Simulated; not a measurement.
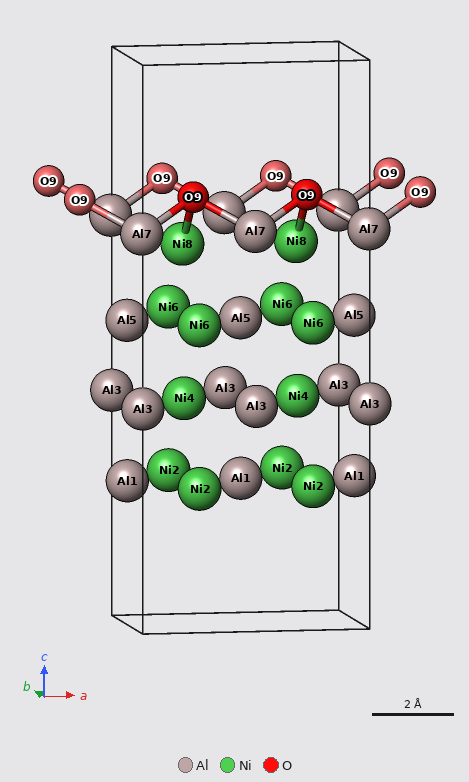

The input geometry (ball-and-stick view of the 2 × 1 repeat of the cell, with the vacuum cut short, seen slightly off an axis; neighbours outside the cell are drawn fainter; atoms are numbered from 1 in the order of the input). An atom can appear more than once, as a periodic image.

## Single-point calculation of Al4Ni4O

The run: single-point calculation of Al4Ni4O (slab, 9 atoms in the cell). Method and program: DFT, PBEsol, plane waves, PAW, no spin polarisation.

The structure derives from an entry of the Crystallography Open Database. Figures and captions count atoms from 1; the log counts them from 0 in places.

Log:
```
Engine: dft, x86_64-unknown-linux-gnu
Pseudopotentials: kind: paw
Pseudopotential: Al, paw, valence charge 3, recommended cutoff 420 eV (normal), Al.paw
Pseudopotential: Ni, paw, valence charge 18, recommended cutoff 420 eV (normal), Ni.paw
Pseudopotential: O, paw, valence charge 6, recommended cutoff 420 eV (normal), O.paw
Functional definition: PBEsol
  exchange = pbesol_x
  correlation = pbesol_c
Crystal: 9 atoms, lattice volume = 290.460 Å³
Basis set: ecut = 420 eV, 5711 PW (Γ), exchange–correlation on 40×60×360 points (8 copies of the dense FFT grid, shifted against one another)
Bands: 54, of which v1, the nominal top of the filled ones, is band 45 counted from 1 (44 counted from 0)
Symmetry: 1 space group operations
Space group: P1 (ITA 1), of the structure as read, at distance tolerance 6.6e-5 Å
k-points: 36 of 70 (time reversal used)
Non-local potential: Al, projectors of the file, l = 0: 2, l = 1: 2, l = 2: 1
Non-local potential: Ni, projectors of the file, l = 0: 3, l = 1: 2, l = 2: 3, l = 3: 1
Non-local potential: O, projectors of the file, l = 0: 2, l = 1: 2, l = 2: 1
PAW form: soft (Blöchl's): semilocal exchange-correlation on the pseudo side does not see the compensation charge
PAW frozen core: Al, regenerated for the run's functional, and the local potential with it (the file was generated under x = pbe(κ = 0.804, μ = 0.2195149727645171), c = pbe(β = 0.06672455060314922))
PAW frozen core: Ni, regenerated for the run's functional, and the local potential with it (the file was generated under x = pbe(κ = 0.804, μ = 0.2195149727645171), c = pbe(β = 0.06672455060314922))
PAW frozen core: O, regenerated for the run's functional, and the local potential with it (the file was generated under x = pbe(κ = 0.804, μ = 0.2195149727645171), c = pbe(β = 0.06672455060314922))
PAW one-centre angular grid: Al, 110 points (default); XC on 64 Gauss nodes
PAW one-centre angular grid: Ni, 590 points (default); XC on 64 Gauss nodes
PAW one-centre angular grid: O, 110 points (default); XC on 64 Gauss nodes
Initial density: superposition of atomic densities (neutral atoms: chi_scale 0, normalization atom), corrected by the library's trained network
Initial wavefunctions: pseudopotential atomic-orbital guess
Functional: x = pbesol(κ = 0.804, μ = 0.12345679012345678), c = pbesol(β = 0.046)
SCF iter   1: F=—  HF=-25882.572942 eV  |F-HF|=—  |Δ(HF+E_count)|=         —  Δρ=1.28e-2  dr2=1.09e0  ethr=1.77e-3  p=-0.075 e·Å  D=-4.68e-2 V/Å  ΔV_dip=1.17 eV  dr2_dipole=3.69e-1  V_vac-E_F(+/−)=5.99/4.82 eV  ⟨swp⟩=12.9  Hψ=10461  notcnv=0
efield: sawtooth ramp at fractional position 0.9621 (placed from the atoms, in the widest stretch of the axis that holds none; the zero of the levels goes with the place), width 0.0400; the density the first Hamiltonian is built on has a dipole p = -0.075 e·Å; the dipole correction subtracts the counter field D = -4.68e-2 V/Å, which shifts the + side's vacuum level by +1.17 eV against the − side's; the planar-averaged density in the ramp window peaks in size at 1.2e-5 e/Å³
preconditioner: auto → LDOS  [metal: Δε(μ)=0.037 eV  Ē_g=6.769 eV  σ=0.100 eV  W_gap=0.21  n_scr=48 (ndim 8)  ℏωp=16.6 eV  f_vac=0.597  D(μ)=4.31/eV (n_scr^D=22)  β→1.0]
SCF iter   2: F=—  HF=-25882.542969 eV  |F-HF|=—  |Δ(HF+E_count)|=   3.00e-2  Δρ=8.46e-3  dr2=1.50e-1  ethr=1.21e-3  p=-0.049 e·Å  D=-3.03e-2 V/Å  ΔV_dip=0.76 eV  dr2_dipole=1.85e-3  V_vac-E_F(+/−)=5.75/4.99 eV  ⟨swp⟩=5.1  Hψ=4409  notcnv=0  defer=29
SCF iter   3: F=—  HF=-25882.508912 eV  |F-HF|=—  |Δ(HF+E_count)|=   3.41e-2  Δρ=3.11e-3  dr2=6.91e-2  ethr=1.67e-4  p=-0.037 e·Å  D=-2.33e-2 V/Å  ΔV_dip=0.59 eV  dr2_dipole=2.18e-2  V_vac-E_F(+/−)=5.57/4.98 eV  ⟨swp⟩=5.5  Hψ=4415  notcnv=0  defer=56
SCF iter   4: F=—  HF=-25882.507418 eV  |F-HF|=—  |Δ(HF+E_count)|=   1.49e-3  Δρ=1.52e-3  dr2=9.94e-3  ethr=7.67e-5  p=-0.048 e·Å  D=-2.96e-2 V/Å  ΔV_dip=0.74 eV  dr2_dipole=2.66e-4  V_vac-E_F(+/−)=5.70/4.96 eV  ⟨swp⟩=3.2  Hψ=3738  notcnv=0  defer=46
iter 5 solved again at ethr=8.16e-7 eV; its pass at ethr=1.10e-5 eV (dr2=7.34e-4 eV) is discarded
SCF iter   5: F=—  HF=-25882.507147 eV  |F-HF|=—  |Δ(HF+E_count)|=   2.72e-4  Δρ=5.70e-4  dr2=8.40e-4  ethr=8.16e-7  p=-0.045 e·Å  D=-2.82e-2 V/Å  ΔV_dip=0.71 eV  dr2_dipole=1.33e-5  V_vac-E_F(+/−)=5.69/4.98 eV  ⟨swp⟩=4.1  Hψ=7903  notcnv=0  defer=7
eigensolver tolerance schedule calibrated: the retry pair's looser diagonalisation under-reported the residual by θ = 0.13 (0.11/decade); ethr = c·dr2/N_el runs at the constant in force after the calibration composes with the one it found (an armed cap, an earlier calibration), c = 8.0e-2
SCF iter   6: F=—  HF=-25882.507050 eV  |F-HF|=—  |Δ(HF+E_count)|=   9.70e-5  Δρ=7.57e-5  dr2=1.03e-5  ethr=7.45e-7  p=-0.046 e·Å  D=-2.89e-2 V/Å  ΔV_dip=0.72 eV  dr2_dipole=2.35e-13  V_vac-E_F(+/−)=5.70/4.98 eV  ⟨swp⟩=2.1  Hψ=3603  notcnv=0  defer=1
SCF iter   7: F=—  HF=-25882.507051 eV  |F-HF|=—  |Δ(HF+E_count)|=   1.10e-6  Δρ=1.46e-5  dr2=7.62e-7  ethr=9.12e-9  p=-0.046 e·Å  D=-2.88e-2 V/Å  ΔV_dip=0.72 eV  dr2_dipole=3.49e-8  V_vac-E_F(+/−)=5.70/4.98 eV  ⟨swp⟩=4.0  Hψ=5272  notcnv=0
SCF iter   8: F=—  HF=-25882.507051 eV  |F-HF|=—  |Δ(HF+E_count)|=   1.48e-7  Δρ=6.96e-6  dr2=1.31e-7  ethr=6.76e-10  p=-0.046 e·Å  D=-2.88e-2 V/Å  ΔV_dip=0.72 eV  dr2_dipole=1.21e-10  V_vac-E_F(+/−)=5.70/4.98 eV  ⟨swp⟩=3.0  Hψ=4013  notcnv=0
SCF iter   9: F=-25882.507051 eV  HF=-25882.507051 eV  |F-HF|=1.03e-8  |Δ(HF+E_count)|=   5.82e-9  Δρ=1.71e-6  dr2=1.12e-8  ethr=1.16e-10  p=-0.046 e·Å  D=-2.88e-2 V/Å  ΔV_dip=0.72 eV  dr2_dipole=6.12e-11  V_vac-E_F(+/−)=5.70/4.98 eV  ⟨swp⟩=3.0  Hψ=3764  notcnv=0
SCF 1 converged in 9 iterations: F = -25882.507051 eV  dr2 = 1.12e-8
  Residual-converged pass: ⟨swp⟩=4.0  Hψ=5839  notcnv=0  max |occ|·‖R‖ = 5.9e-6 eV (tolerance 6.7e-6 eV)  dr2=1.41e-8  dr2_onsite=1.69e-9  max |Δocc| = 2.0e-10
  greatest PAW one-centre occupation: 1.001 electrons in one spin orbital (limit 2), on the Ni atom at site 7 (counted from 0), in its partial waves of l = 1
```

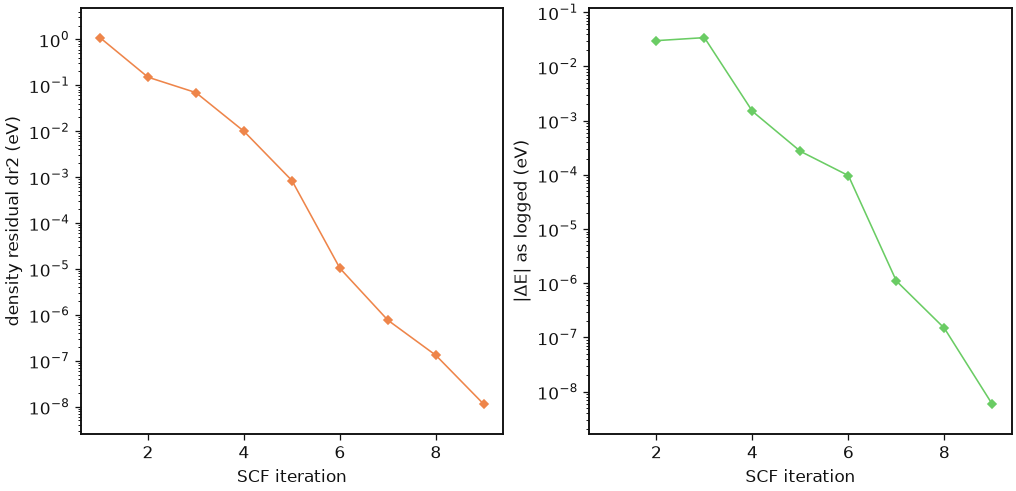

Convergence of the self-consistent field: density residual dr2 and size of the energy change against the SCF iteration. The residual falls at every step.

```
SCF converged after 9 iterations
Stability not checked: this state was not tested for a lower state beside it, because a direct minimisation reached the state, and no test of it is asked (direct_minimisation; see scf.lower_state_search)
Free energy (F): -25882.507051 eV
Harris-Foulkes:  -25882.507051 eV  (|F-HF|=1.03e-8)
Internal energy: -25882.483543 eV  (E = F + TS)
E sigma→0 (E₀):  -25882.495297 eV
Entropy (-TS):   -0.023507 eV (-2.612 meV/atom)
Fermi energy:    1.279958 eV
Dipole field:    D = -0.028827 V/Å  (p = -0.046273 e·Å, saw-weighted, corrected)
Work function:   Φ+ = 5.7022 eV   Φ− = 4.9794 eV
Levels:          The Fermi level and band energies are counted from a zero that moves with the ramp; work functions are not
--- Per-component energies (eV) ---
  E_band       = -2440.305159
  E_kinetic    = 1417.592805
  E_local      = -135900.334034  (includes V_loc(G=0)·N_el)
  E_nonlocal   = 2646.086027
  E_hartree    = 66109.206689
  E_xc         = -571.655123
  E_vxc        = -651.598979  (∫ρ·V_xc dr)
  E_paw        = -8364.924166  (= ΣΔE_a)
  E_vpaw       = -2169.650834  (= ΣTr[D̂ρ^β])
  E_aug_tail   = 0.004256  (compensation charges beyond the density's cutoff)
  E_efield     = 0.000667  (sawtooth field / dipole correction)
  E_vefield    = -0.795547  (∫n·V_field dr)
  E_ewald      = 48780.638337
  E_core_change = 0.900999  (= ΣΔE_core)
  E_smearing   = -0.023507  (= −TS)
  E_closure    = 0.000000  (closes the sum)
  Σ components = -25882.507051   (vs F -25882.507051, Δ=0.00e0)
--- Forces (eV/Å), atoms counted from 1 ---
  atom   1  Al     0.00003154     0.01987049    -0.55315474
  atom   2  Ni     0.00001131     0.00215318     0.71451540
  atom   3  Al     0.00032886     0.06764687    -0.37535718
  atom   4  Ni     0.00042560    -0.08753359     0.22278552
  atom   5  Al     0.00036800    -0.00326590    -0.00444606
  atom   6  Ni    -0.00037139     0.00432165    -0.00726769
  atom   7  Al    -0.00062778     0.01002849    -0.00484422
  atom   8  Ni    -0.00015988    -0.02474387     0.01394301
  atom   9  O     -0.00000623     0.01152673    -0.00617718
  max |Σ_I F_I| component: 4.07e-6 eV/Å
--- Band table (eV; the first three rows and the last of 36) ---
  k-point 0: bands = ["-101.8089", "-101.7111", "-101.5278", "-101.3318", "-62.3787", "-62.3627", "-62.3583", "-62.3497", "-62.2431", "-62.1993", "-62.1843", "-62.0626", "-62.0187", "-62.0155", "-61.8687", "-61.7647", "-18.1542", "-9.3973", "-7.7076", "-5.7158", "-4.3955", "-3.9795", "-2.8681", "-2.7253", "-2.2979", "-2.0539", "-2.0155", "-1.7463", "-1.5598", "-1.4936", "-0.9653", "-0.8346", "-0.7715", "-0.7410", "-0.6239", "-0.5044", "-0.4348", "-0.2250", "-0.1229", "-0.0159", "0.0691", "0.0840", "0.1505", "0.1633", "0.5633", "1.2780", "2.6073", "3.4758", "4.3618", "4.4271", "5.1812", "5.5196", "6.2551", "6.4962"]
  k-point 1: bands = ["-101.8089", "-101.7111", "-101.5278", "-101.3318", "-62.3789", "-62.3626", "-62.3583", "-62.3498", "-62.2433", "-62.1993", "-62.1842", "-62.0626", "-62.0188", "-62.0155", "-61.8687", "-61.7647", "-18.1438", "-9.2120", "-7.5419", "-5.6007", "-4.5163", "-4.0596", "-3.1637", "-2.8721", "-2.7160", "-2.3171", "-1.9518", "-1.7478", "-1.4627", "-1.2529", "-0.9836", "-0.8965", "-0.8007", "-0.7581", "-0.6928", "-0.5065", "-0.4524", "-0.2039", "-0.1408", "-0.1216", "-0.0216", "0.1052", "0.1568", "0.2521", "0.4503", "1.2111", "2.1752", "3.4158", "4.5733", "5.2140", "5.4166", "5.7961", "6.4406", "6.8326"]
  k-point 2: bands = ["-101.8089", "-101.7111", "-101.5278", "-101.3318", "-62.3793", "-62.3623", "-62.3583", "-62.3500", "-62.2436", "-62.1993", "-62.1840", "-62.0626", "-62.0189", "-62.0154", "-61.8687", "-61.7647", "-18.1203", "-8.6637", "-7.0625", "-5.3863", "-5.2073", "-4.4886", "-3.5655", "-3.3350", "-2.8812", "-2.4635", "-2.0128", "-1.6611", "-1.3893", "-1.1951", "-1.0867", "-1.0453", "-0.8606", "-0.8095", "-0.7969", "-0.5375", "-0.4521", "-0.3857", "-0.2721", "-0.1701", "-0.1089", "0.1340", "0.1756", "0.2460", "0.5299", "1.1836", "1.7739", "3.2843", "4.2065", "5.6366", "6.6903", "6.8929", "6.9288", "7.6026"]
  k-point 35: bands = ["-101.8073", "-101.7095", "-101.5263", "-101.3303", "-62.3831", "-62.3774", "-62.3599", "-62.3481", "-62.2417", "-62.2237", "-62.1818", "-62.0871", "-62.0168", "-62.0133", "-61.8927", "-61.7627", "-17.5435", "-5.9305", "-4.4412", "-4.0552", "-4.0330", "-3.4980", "-3.4812", "-3.2023", "-2.6189", "-2.6004", "-2.0504", "-1.8617", "-1.5937", "-1.5723", "-1.2698", "-1.0456", "-0.8718", "-0.8292", "-0.6614", "-0.5386", "-0.3268", "-0.3194", "-0.2188", "-0.0024", "0.0629", "0.3974", "0.4147", "0.5970", "0.7666", "0.8055", "0.8897", "2.2643", "3.5005", "3.7112", "4.3263", "4.5462", "5.2742", "5.8439"]
```

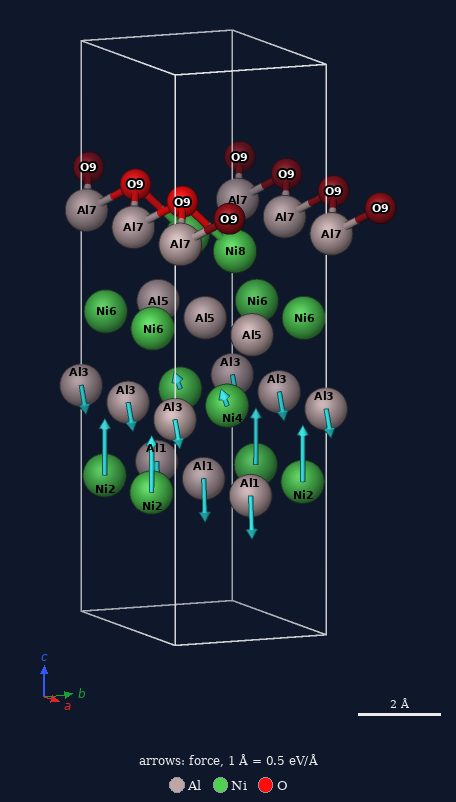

Forces on the atoms as teal arrows (ball-and-stick view of the 2 × 1 repeat of the cell, with the vacuum cut short, seen slightly off an axis; neighbours outside the cell are drawn fainter; atoms are numbered from 1 in the order of the input); the smallest are left out. The largest act on Ni2 (0.71 eV/Å); Al1 (0.55 eV/Å); Al3 (0.38 eV/Å); Ni4 (0.24 eV/Å). The geometry is not a stationary point of this energy.

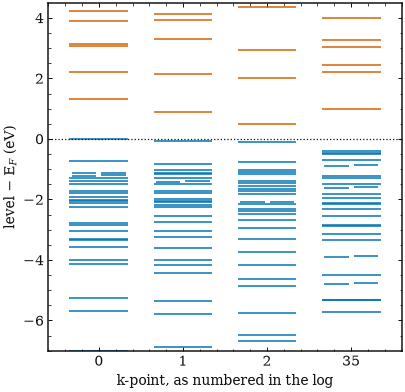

Kohn–Sham levels near the Fermi level (dotted) at the few k-points that the log prints; levels within 0.02 eV of each other stand side by side. The system is metallic on the full mesh.

The run was set up as follows.

The input:
```yaml
crystal:
  lattice:
    - [2.8621655562, 0.0, 0.0]
    - [0.0, 4.0477133473, 0.0]
    - [0.0, 0.0, 25.071570021]
  atoms:
    - { symbol: Al, position: [0.0, 0.5, 0.3390294263] }
    - { symbol: Ni, position: [0.5, 0.0, 0.3390294263] }
    - { symbol: Al, position: [0.0, 0.0, 0.4197525989] }
    - { symbol: Ni, position: [0.5, 0.5, 0.4197525989] }
    - { symbol: Al, position: [5.6265e-05, 0.5097381412, 0.4983488456] }
    - { symbol: Ni, position: [0.5000630617, 0.007369741, 0.501395939] }
    - { symbol: Al, position: [0.0001912887, 0.0348796562, 0.5930288616] }
    - { symbol: Ni, position: [0.5001263842, 0.5519366006, 0.5723220627] }
    - { symbol: O, position: [0.5001900513, 0.2045273823, 0.6251746467] }
basis:
  ecutwfc: 420
  precision: f64
kpoints:
  mp_grid: { grid: [10, 7, 1] }
hamiltonian:
  xc: pbesol
scf:
  occupations: { method: gaussian, width: 0.1 }
  eigensolver: { kind: davidson }
  algorithm: direct_min
output:
  forces: true
  eigenvalues: true
efield:
  axis: 3
  dipole_correction: true
  ramp_width: 0.04
```

Command:
```bash
dft run input.yaml --threads 2 --pin off --max-ram 5120MiB --backend cpu --events-out ev --progress --plain --runs-dir out
```

Summary:

| quantity | value |
| --- | --- |
| outcome | converged |
| electrons treated | 90 |
| free energy | −25882.5071 eV |
| Fermi energy | 1.280 eV |
| gap on the k-point mesh | none (metallic) |
| largest force (length of the vector) | 0.715 eV/Å |
| hardware | 2 threads of Intel Xeon (Sapphire Rapids), 192 GiB of memory available, shared host |
| wall time | 2.7 min (CPU time 5.3 min) |
| peak memory | 1.3 GiB |

Settings chosen away from the usual ones: scf.eigensolver.kind set to davidson; basis.precision set to f64; scf.algorithm set to direct_min. The run has no spin polarisation, so a magnetic state may lie lower.
